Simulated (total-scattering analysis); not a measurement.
# From S(Q) to G(r): range and window, shown on water

The sample is water at 250 K, 1200 atoms in a periodic box. The method: classical molecular dynamics, SPC/E water (Berendsen, Grigera and Straatsma, J. Phys. Chem. 91, 6269 (1987)). The density is 0.97 g/cm³, the mean pressure −0.1 GPa at fixed volume. All curves are averages over 12.5 ps.

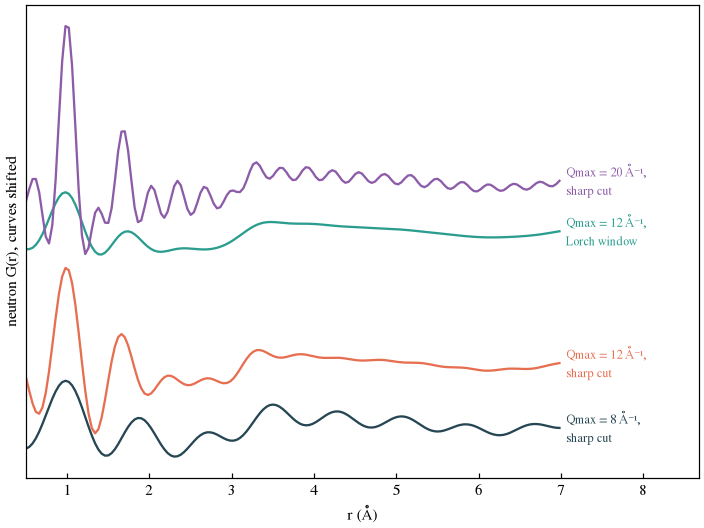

G(r) is the sine transform of Q(S(Q) − 1), and S(Q) is only known up to some Qmax. With a sharp cut and a larger Qmax narrow peaks get sharper: the one at 0.98 Å rises from 1.8 Å⁻² at 8 Å⁻¹ to 6.5 Å⁻² at 20 Å⁻¹.

Values given without a source come from calculations.

Cost of the run (LAMMPS, dynamics of 63300 steps in all, H2O, 1200 atoms): 4.5 min of wall time on 1 thread of Arm Neoverse V2, shared host.
